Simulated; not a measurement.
System: Li₁₂CO (slab).

Input

```
crystal:
  lattice:
    - [5.7591582657, 0.0, 0.0]
    - [-1.9197194219, 5.4297864848, 0.0]
    - [0.0, 0.0, 23.3490373303]
  atoms:
    - { symbol: Li, position: [0.25, 0.25, 0.1713132727] }
    - { symbol: Li, position: [0.25, 0.75, 0.1713132727] }
    - { symbol: Li, position: [0.75, 0.25, 0.1713132727] }
    - { symbol: Li, position: [0.75, 0.75, 0.1713132727] }
    - { symbol: Li, position: [0.0, 0.0, 0.2699665212] }
    - { symbol: Li, position: [0.0, 0.5, 0.2699665212] }
    - { symbol: Li, position: [0.5, 0.0, 0.2699665212] }
    - { symbol: Li, position: [0.5, 0.5, 0.2699665212] }
    - { symbol: Li, position: [0.25, 0.25, 0.3682823068] }
    - { symbol: Li, position: [0.25, 0.75, 0.3682823068] }
    - { symbol: Li, position: [0.75, 0.25, 0.3682823068] }
    - { symbol: Li, position: [0.75, 0.75, 0.3682823068] }
    - { symbol: O, position: [0.3333333333, 0.3333333333, 0.5224642523] }
    - { symbol: C, position: [0.3333333333, 0.3333333333, 0.5717168182] }
basis:
  ecutwfc: 420
kpoints:
  mp_grid: { grid: [5, 5, 1] }
hamiltonian:
  xc: pbe
  dispersion: d3bj
scf:
  occupations: { method: gaussian, width: 0.1 }
output:
  forces: true
  eigenvalues: true
  write_density: true
  write_potential: true
  elf: true
  volumetric_format: npy
efield:
  axis: 3
  dipole_correction: true
  ramp_width: 0.04
```

Launched as:

```sh
dft run input.yaml --threads 4 --pin off --max-ram 12288MiB --backend cpu --events-out ev --progress --plain --runs-dir out
```

Not relaxed (largest force 1.5 eV/Å).

All numbers below come from DFT PBE+D3(BJ), scalar-relativistic, plane waves, PAW.

> What can the converged valence pseudo-density and electron localisation function tell about the bonding?

C–O (1.15 Å): ρ at the midpoint is about 4 e/Å³; the ELF peaks at about 0.85 between the atoms.
Li–Li (2.83 Å): the density is about 0.06 e/Å³ at the midpoint; the ELF is about 0.50 at the midpoint.

> Does the calculation give a band gap?

It is metallic or semimetallic at this level of theory: no gap opens.

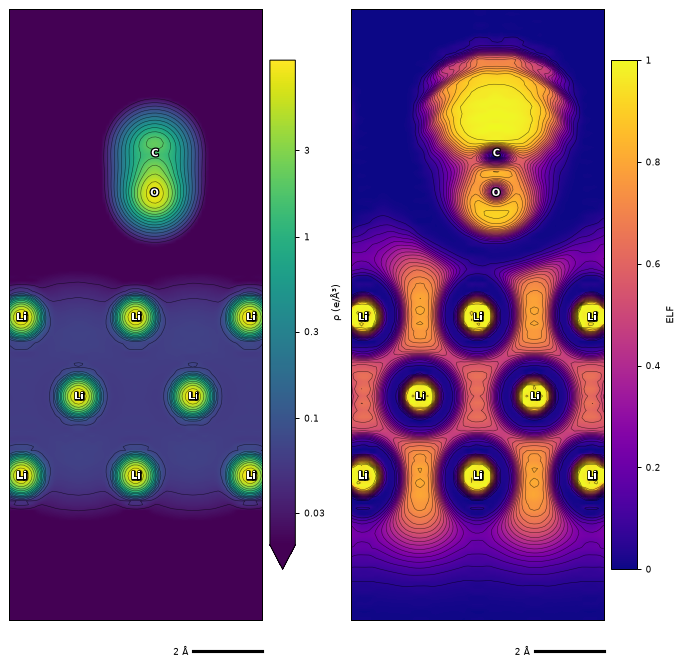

Computed valence pseudo-density and electron localisation function on the (11̄0) plane of the calculation cell, a cut from vacuum to vacuum, in this order. 

Core electrons are frozen (PAW), and the valence fields are smoothed inside the atomic spheres.

Timing: the PBE+D3(BJ) single point behind this (14 atoms in its input) took 3.9 s of wall time on 4 threads of Intel Xeon 6975P-C (Granite Rapids), with a peak memory of 1.1 GiB. The host was shared, so the time is rough. The program was a development build.
